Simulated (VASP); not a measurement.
# LiZn: the relaxed cell at several levels, part 2 of 3

Which functional gives the lattice of LiZn as experiment finds it, and is a dearer one worth its cost? LASPH is on for some levels and off for others; the table marks which. The start is a cell from a database of measured crystal structures.

VASP 6.6.1, plane waves and PAW; the level of theory is named at each step.

Still holding for the runs below: The k-mesh is coarse for a metal.

So far. Step 2 (Relaxation with PBEsol): It ends with forces that vanish by symmetry and a pressure of 0.04 GPa. The volume lies -7.9 % from that of the database's start, which holds the thermal and zero-point expansion of its experiment. The conventional cell has a = 6.065 Å.

### 3. Relaxation with LDA

This step: LDA; plane waves and PAW (Li_sv, Zn) (VASP 6.6.1).

LDA, the lowest rung, knows the local density alone.

The input, INCAR:

```
SYSTEM = LiZn
PREC = Accurate
ENCUT = 700
EDIFF = 1E-06
NELM = 100
ISMEAR = -1
SIGMA = 0.05
LREAL = .FALSE.
ALGO = Normal
GGA = CA
NBANDS = 21
LORBIT = 11
LWAVE = .FALSE.
LCHARG = .FALSE.
KPAR = 2
IBRION = 2
NSW = 60
ISIF = 3
EDIFFG = -0.01
```

The input, POSCAR:

```
LiZn
1.0
    0.0000000000      3.1170000000      3.1170000000
    3.1170000000      0.0000000000      3.1170000000
    3.1170000000      3.1170000000      0.0000000000
Li Zn
2 2
Direct
    0.0000000000      0.0000000000      0.0000000000
    0.2500000000      0.2500000000      0.2500000000
    0.5000000000      0.5000000000      0.5000000000
    0.7500000000      0.7500000000      0.7500000000
```

The input, KPOINTS:

```
Automatic mesh
0
Gamma
6 6 6
0 0 0
```

The projector-augmented-wave data sets are Li_sv and Zn (PBE family, release 64).

Command:

```
mpirun -np 2 vasp_std
```

Log:

```text
[banner, memory and clock lines left out]
running    2 mpi-ranks, on    1 nodes
 distrk:  each k-point on    1 cores,    2 groups
 distr:  one band on    1 cores,    1 groups

 POSCAR found type information on POSCAR LiZn
 POSCAR found :  2 types and       4 ions
 [... a notice as in an earlier step ...]

 LDA part: xc-table for (Slater(with rela. corr.)+CA(PZ))
 , standard interpolation
 POSCAR, INCAR and KPOINTS ok, starting setup
 FFT: planning ... GRIDC
 FFT: planning ... GRID_SOFT
 FFT: planning ... GRID
 WAVECAR not read
 entering main loop
       N       E                     dE             d eps       ncg     rms          rms(c)
DAV:   1     0.161829783763E+03    0.16183E+03   -0.16426E+04   672   0.224E+03
DAV:   2     0.196258460569E+01   -0.15987E+03   -0.15527E+03   672   0.381E+02
DAV:   3    -0.863277740309E+01   -0.10595E+02   -0.10486E+02  1046   0.892E+01
DAV:   4    -0.937303838294E+01   -0.74026E+00   -0.72258E+00   958   0.152E+01
DAV:   5    -0.938553178568E+01   -0.12493E-01   -0.12491E-01   907   0.250E+00    0.458E+00
DAV:   6    -0.872366578656E+01    0.66187E+00   -0.41987E+00   800   0.355E+01    0.261E+00
DAV:   7    -0.867556953763E+01    0.48096E-01   -0.31405E-01   801   0.844E+00    0.907E-01
DAV:   8    -0.866165656226E+01    0.13913E-01   -0.17578E-02   829   0.136E+00    0.181E-01
DAV:   9    -0.866071390404E+01    0.94266E-03   -0.27018E-03  1042   0.594E-01    0.506E-02
DAV:  10    -0.866068810522E+01    0.25799E-04   -0.20772E-04   795   0.106E-01    0.118E-02
DAV:  11    -0.866068500972E+01    0.30955E-05   -0.15259E-05  1032   0.438E-02    0.680E-03
DAV:  12    -0.866068506043E+01   -0.50713E-07   -0.29432E-07   496   0.735E-03
   1 F= -.86606851E+01 E0= -.86507661E+01  d E =-.866069E+01
 curvature:   0.00 expect dE= 0.000E+00 dE for cont linesearch  0.000E+00
 trial: gam= 0.00000 g(F)=  0.559E-47 g(S)=  0.161E+00 ort = 0.000E+00 (trialstep = 0.100E+01)
 search vector abs. value=  0.161E+00
 bond charge predicted
       N       E                     dE             d eps       ncg     rms          rms(c)
DAV:   1    -0.113698882196E+02   -0.27092E+01   -0.26127E+01   807   0.722E+01    0.121E+01
DAV:   2    -0.921193536735E+01    0.21580E+01   -0.15717E+01   757   0.776E+01    0.398E+00
DAV:   3    -0.887645779506E+01    0.33548E+00   -0.12685E+00   780   0.174E+01    0.207E+00
DAV:   4    -0.878842716137E+01    0.88031E-01   -0.77130E-02   756   0.275E+00    0.641E-01
DAV:   5    -0.878300153651E+01    0.54256E-02   -0.23849E-02   955   0.206E+00    0.143E-01
DAV:   6    -0.878295465546E+01    0.46881E-04   -0.14158E-03   793   0.305E-01    0.790E-02
DAV:   7    -0.878290025556E+01    0.54400E-04   -0.24994E-04  1216   0.144E-01    0.143E-02
DAV:   8    -0.878290326584E+01   -0.30103E-05   -0.34122E-05   788   0.464E-02    0.686E-03
DAV:   9    -0.878290277899E+01    0.48685E-06   -0.20816E-06   693   0.174E-02
   2 F= -.87829028E+01 E0= -.87718127E+01  d E =-.122218E+00
[...]
3 F= -.88125664E+01 E0= -.88011326E+01  d E =-.151881E+00
 curvature:  -0.84 expect dE=-0.166E-02 dE for cont linesearch -0.166E-02
 ZBRENT: extrapolating
 opt :   1.7730  next Energy=    -8.814216 (dE=-0.154E+00)
 bond charge predicted
       N       E                     dE             d eps       ncg     rms          rms(c)
DAV:   1    -0.890088507306E+01   -0.88319E-01   -0.93480E-01   797   0.151E+01    0.212E+00
DAV:   2    -0.882552666926E+01    0.75358E-01   -0.36873E-01   757   0.114E+01    0.676E-01
DAV:   3    -0.881763103795E+01    0.78956E-02   -0.14312E-02   809   0.192E+00    0.387E-01
DAV:   4    -0.881431427775E+01    0.33168E-02   -0.16555E-03  1078   0.463E-01    0.277E-02
DAV:   5    -0.881432025903E+01   -0.59813E-05   -0.14079E-04   780   0.931E-02    0.198E-02
DAV:   6    -0.881431461916E+01    0.56399E-05   -0.30036E-05  1084   0.561E-02    0.785E-03
DAV:   7    -0.881431351900E+01    0.11002E-05   -0.45491E-06   749   0.230E-02    0.311E-03
DAV:   8    -0.881431336743E+01    0.15157E-06   -0.22458E-07   404   0.503E-03
   4 F= -.88143134E+01 E0= -.88028585E+01  d E =-.153628E+00
 curvature:  -0.83 expect dE=-0.500E-05 dE for cont linesearch -0.500E-05
 trial: gam= 0.00000 g(F)=  0.103E-46 g(S)=  0.599E-05 ort =-0.983E-03 (trialstep = 0.115E+01)
 search vector abs. value=  0.599E-05
 reached required accuracy - stopping structural energy minimisation
```

Run time: 48 s. Hardware: 2 MPI ranks of AMD EPYC 7R43, shared host; peak memory 0.37 GiB.

Parts of OUTCAR (step 3):

```text
 Found     16 irreducible k-points:

   NELECT =      30.0000    total number of electrons

 E-fermi :   2.3210

 k-point     1 :       0.0000    0.0000    0.0000
  band No.  band energies     occupation
    ...
      9      -4.7309      2.00000
     10      -4.7309      2.00000
     11      -4.7309      2.00000
     12      -4.4836      2.00000
     13      -4.4836      2.00000
     14       6.0375      0.00000
     15       6.0375      0.00000
     16       6.0375      0.00000
     17       6.1331      0.00000
     18       6.1331      0.00000
    ...

 k-point     2 :       0.1667    0.0000    0.0000
  band No.  band energies     occupation
    ...
      9      -4.7333      2.00000
     10      -4.7333      2.00000
     11      -4.6869      2.00000
     12      -4.4831      2.00000
     13      -4.4831      2.00000
     14       2.8348      0.00007
     15       4.8952      0.00000
     16       4.8952      0.00000
     17       7.0038      0.00000
     18       7.4187      0.00000
    ...

  Total        0.0128684      0.0128684      0.0128684     -0.0000000      0.0000000     -0.0000000
  in kB        0.3909964      0.3909964      0.3909964     -0.0000000      0.0000000     -0.0000000
  external PRESSURE =       0.3909964 kB  Pullay stress =       0.0000000 kB

  energy-cutoff  :      700.00
  volume of cell :       52.73
      direct lattice vectors                 reciprocal lattice vectors
     0.000000000  2.976306762  2.976306762    -0.167993436  0.167993436  0.167993436
     2.976306762  0.000000000  2.976306762     0.167993436 -0.167993436  0.167993436
     2.976306762  2.976306762  0.000000000     0.167993436  0.167993436 -0.167993436

 POSITION                                       TOTAL-FORCE (eV/Angst)
 -----------------------------------------------------------------------------------
      2.97631      0.00000      2.97631         0.000000     -0.000000     -0.000000
      1.48815      1.48815      1.48815         0.000000      0.000000      0.000000
      2.97631      2.97631      2.97631        -0.000000      0.000000      0.000000
      4.46446      4.46446      4.46446         0.000000     -0.000000     -0.000000
 -----------------------------------------------------------------------------------
    total drift:                               -0.000000     -0.000000      0.000000

  FREE ENERGIE OF THE ION-ELECTRON SYSTEM (eV)
  ---------------------------------------------------
  free  energy   TOTEN  =        -8.8143133674 eV

  energy  without entropy=       -8.7914036808  energy(sigma->0) =       -8.80285852

 total charge
# of ion       s       p       d       tot
------------------------------------------
    1        2.037   0.102   0.000   2.139
    2        2.037   0.102   0.000   2.139
    3        0.667   0.503   9.696  10.866
    4        0.667   0.503   9.696  10.866
--------------------------------------------------
tot          5.408   1.209  19.392  26.009

[... 9 parts as in an earlier step ...]

[... 5 further parts left out ...]
```

The PAW data sets were made with PBE, though LDA sets exist; this is a small mismatch. After so large a change of volume the plane waves of the start cell no longer fit, so the final stress carries a basis-set error.

Step by step:

| step | energy less that of the first step (eV) | largest force (eV/Å) | pressure (GPa) | volume (Å³) |
| --- | --- | --- | --- | --- |
| 1 | 0.0000 | 0.0000 | -5.58 | 60.57 |
| 2 | -0.1222 | 0.0000 | -2.80 | 56.06 |
| 3 | -0.1519 | 0.0000 | -0.70 | 53.51 |
| 4 | -0.1536 | 0.0000 | 0.04 | 52.73 |

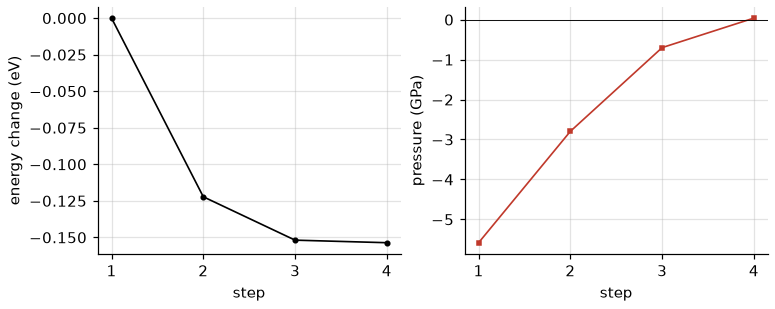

Energy and pressure along the relaxation.

| conventional cell, symmetrised | before | after | change |
| --- | --- | --- | --- |
| a (Å) | 6.234 | 5.953 | -4.5 % |
| b (Å) | 6.234 | 5.953 | -4.5 % |
| c (Å) | 6.234 | 5.953 | -4.5 % |
| volume (Å³/atom) | 15.14 | 13.18 | -12.9 % |

Final coordinates:

```cif
data_structure
_symmetry_space_group_name_H-M 'P 1'
_symmetry_Int_Tables_number 1
_cell_length_a 4.2091
_cell_length_b 4.2091
_cell_length_c 4.2091
_cell_angle_alpha 60.000
_cell_angle_beta 60.000
_cell_angle_gamma 60.000
_cell_volume 52.73
loop_
_atom_site_label
_atom_site_type_symbol
_atom_site_fract_x
_atom_site_fract_y
_atom_site_fract_z
_atom_site_occupancy
Li1 Li 0.00000 0.00000 0.00000 1
Li2 Li 0.25000 0.25000 0.25000 1
Zn3 Zn 0.50000 0.50000 0.50000 1
Zn4 Zn 0.75000 0.75000 0.75000 1
```

Numbers from this step:

```
free energy (TOTEN)             : -8.814 eV
energy at zero smearing         : -8.803 eV
Fermi energy                    : 2.321 eV
pressure                        : 0.03910 GPa
SCF cycles over all ionic steps : 37
```

It ends at 13.18 Å³/atom, -12.9 % from the start, with 0.04 GPa left. The conventional cell has a = 5.953 Å. That is far more than a functional's usual error.

### 4. Relaxation with PBE

This step: PBE; plane waves and PAW (Li_sv, Zn) (VASP 6.6.1).

PBE, the usual starting point, adds the gradient of the density.

Edit INCAR of step 3 so:

```diff
@@ -9,3 +9,3 @@
 ALGO = Normal
-GGA = CA
+GGA = PE
 NBANDS = 21
```

POSCAR is that of step 3.

KPOINTS is that of step 3.

Command:

```
mpirun -np 2 vasp_std
```

Log:

```text
[banner, memory and clock lines left out]
running    2 mpi-ranks, on    1 nodes
[...]
LDA part: xc-table for (Slater+PW92), standard interpolation
 POSCAR, INCAR and KPOINTS ok, starting setup
[...]
entering main loop
       N       E                     dE             d eps       ncg     rms          rms(c)
DAV:   1     0.163577304377E+03    0.16358E+03   -0.16465E+04   672   0.224E+03
DAV:   2     0.431964197043E+01   -0.15926E+03   -0.15466E+03   672   0.383E+02
DAV:   3    -0.667131891479E+01   -0.10991E+02   -0.10875E+02  1046   0.888E+01
DAV:   4    -0.743701015830E+01   -0.76569E+00   -0.74759E+00   921   0.155E+01
[...]
DAV:  11    -0.688544636585E+01    0.53873E-05   -0.26360E-05   996   0.512E-02    0.760E-03
DAV:  12    -0.688544365825E+01    0.27076E-05   -0.16817E-06   644   0.122E-02    0.160E-03
DAV:  13    -0.688544378489E+01   -0.12664E-06   -0.40897E-07   431   0.649E-03
   1 F= -.68854438E+01 E0= -.68753267E+01  d E =-.688544E+01
[... from here on, the cycles between the ionic steps are left out ...]
   2 F= -.68914009E+01 E0= -.68810244E+01  d E =-.595713E-02
   3 F= -.68928803E+01 E0= -.68823456E+01  d E =-.743656E-02
   4 F= -.68929767E+01 E0= -.68823968E+01  d E =-.753289E-02
[...]
reached required accuracy - stopping structural energy minimisation
```

Wall time 49 s (2 MPI ranks); peak memory 0.45 GiB.

OUTCAR, selected parts (step 4):

```text
  Total       -0.0210879     -0.0210879     -0.0210879      0.0000000      0.0000000      0.0000000
  in kB       -0.5754376     -0.5754376     -0.5754376      0.0000000      0.0000000      0.0000000
  external PRESSURE =      -0.5754376 kB  Pullay stress =       0.0000000 kB

 POSITION                                       TOTAL-FORCE (eV/Angst)
 -----------------------------------------------------------------------------------
      0.00000      0.00000      0.00000        -0.000000     -0.000000     -0.000000
      1.54244      1.54244      1.54244         0.000000      0.000000      0.000000
      3.08488      3.08488      3.08488         0.000000      0.000000      0.000000
      4.62732      4.62732      4.62732        -0.000000     -0.000000     -0.000000
 -----------------------------------------------------------------------------------
    total drift:                               -0.000000     -0.000000      0.000000

  FREE ENERGIE OF THE ION-ELECTRON SYSTEM (eV)
  ---------------------------------------------------
  free  energy   TOTEN  =        -6.8929766728 eV

  energy  without entropy=       -6.8718169510  energy(sigma->0) =       -6.88239681

[... 2 parts as in an earlier step ...]

[... 2 further parts left out ...]
[key lines of the parts left out:]
E-fermi :   2.0851
```

The steps of the relaxation:

| step | energy less that of the first step (eV) | largest force (eV/Å) | pressure (GPa) | volume (Å³) |
| --- | --- | --- | --- | --- |
| 1 | 0.0000 | 0.0000 | -1.25 | 60.57 |
| 2 | -0.0060 | 0.0000 | -0.56 | 59.53 |
| 3 | -0.0074 | 0.0000 | -0.12 | 58.89 |
| 4 | -0.0075 | 0.0000 | -0.06 | 58.71 |

| conventional cell, symmetrised | before | after | change |
| --- | --- | --- | --- |
| a (Å) | 6.234 | 6.170 | -1.0 % |
| b (Å) | 6.234 | 6.170 | -1.0 % |
| c (Å) | 6.234 | 6.170 | -1.0 % |
| volume (Å³/atom) | 15.14 | 14.68 | -3.1 % |

Final coordinates:

```xyz
4
Lattice="0.0000 3.0849 3.0849 3.0849 0.0000 3.0849 3.0849 3.0849 0.0000" Properties=species:S:1:pos:R:3 pbc="T T T"
Li    0.0000    0.0000    0.0000
Li    1.5424    1.5424    1.5424
Zn    3.0849    3.0849    3.0849
Zn    4.6273    4.6273    4.6273
```

It ends at 14.68 Å³/atom, -3.1 % from the start, with -0.06 GPa left. The conventional cell has a = 6.170 Å. Against its usual tendency, PBE gives a cell smaller than the listed one.

### 5. Relaxation with r2SCAN

This step: r2SCAN; plane waves and PAW (Li_sv, Zn) (VASP 6.6.1).

r2SCAN adds the kinetic-energy density, costs more than a GGA and is run with LASPH.

Edit INCAR of step 4 so:

```diff
@@ -9,3 +9,4 @@
 ALGO = Normal
-GGA = PE
+METAGGA = R2SCAN
+LASPH = .TRUE.
 NBANDS = 21
```

POSCAR is that of step 4.

KPOINTS is that of step 4.

Command:

```
mpirun -np 2 vasp_std
```

Log:

```text
[banner, memory and clock lines left out]
running    2 mpi-ranks, on    1 nodes
[...]
[... a notice as in an earlier step ...]

 LDA part: xc-table for (None), standard interpolation
 POSCAR, INCAR and KPOINTS ok, starting setup
[...]
entering main loop
       N       E                     dE             d eps       ncg     rms          rms(c)
DAV:   1     0.148368709744E+03    0.14837E+03   -0.17023E+04   672   0.231E+03
DAV:   2    -0.145679774598E+02   -0.16294E+03   -0.15821E+03   672   0.395E+02
DAV:   3    -0.267474615834E+02   -0.12179E+02   -0.12057E+02  1046   0.965E+01
DAV:   4    -0.275551017675E+02   -0.80764E+00   -0.78841E+00   905   0.166E+01
[...]
DAV:  17    -0.234113324188E+02    0.10320E-04   -0.43324E-07   476   0.624E-03    0.340E-04
DAV:  18    -0.234113367169E+02   -0.42981E-05   -0.98662E-08   401   0.287E-03    0.166E-04
DAV:  19    -0.234113362488E+02    0.46804E-06   -0.21416E-08   376   0.115E-03
   1 F= -.23411336E+02 E0= -.23401043E+02  d E =-.234113E+02
[...]
DAV:  11    -0.234391263333E+02    0.40825E-05   -0.47453E-08   366   0.175E-03    0.758E-05
DAV:  12    -0.234391258665E+02    0.46680E-06   -0.14752E-08   361   0.110E-03
   2 F= -.23439126E+02 E0= -.23428363E+02  d E =-.277896E-01
 trial-energy change:   -0.027790  1 .order   -0.029800   -0.041502   -0.018099
 step:   1.7733(harm=  1.7733)  dis= 0.00000  next Energy=   -23.448135 (dE=-0.368E-01)
[...]
N       E                     dE             d eps       ncg     rms          rms(c)
DAV:   1    -0.238056329164E+02   -0.36651E+00   -0.37930E+00   802   0.300E+01    0.440E+00
DAV:   2    -0.234895215247E+02    0.31611E+00   -0.14337E+00   762   0.231E+01    0.143E+00
DAV:   3    -0.234592930869E+02    0.30228E-01   -0.53994E-02   781   0.368E+00    0.805E-01
DAV:   4    -0.234455123664E+02    0.13781E-01   -0.60665E-03   955   0.971E-01    0.470E-02
[...]
DAV:   9    -0.234452834819E+02   -0.44362E-05   -0.25047E-07   346   0.399E-03    0.478E-04
DAV:  10    -0.234452752076E+02    0.82742E-05   -0.56641E-08   336   0.225E-03    0.465E-04
DAV:  11    -0.234452748174E+02    0.39021E-06   -0.32335E-08   336   0.237E-03
   3 F= -.23445275E+02 E0= -.23434154E+02  d E =-.339386E-01
[...]
reached required accuracy - stopping structural energy minimisation
```

Run time: 4.2 min. Hardware: 2 MPI ranks; peak memory 0.47 GiB; 8.3 min of CPU time.

[end of part 2 of 3]

[Lines on the potential files, build, host, timing and source positions are cut from VASP's logs without a mark.]

[Logs are printed without paths, hosts, clocks, repeated set-up lines and the standing remarks that a program may print on its own settings, such as how far it seeks lower states.]

[Hosts, paths, dates, database ids (printed as entryN), source tags and the programs' standing remarks are cut or masked in the printed files.]

[A measured line is paired with the nearest computed mode of its activity, which favours agreement.]

[In band tables of VASP the shares of atoms and orbitals are scaled to a sum of 1 inside the atoms' spheres.]
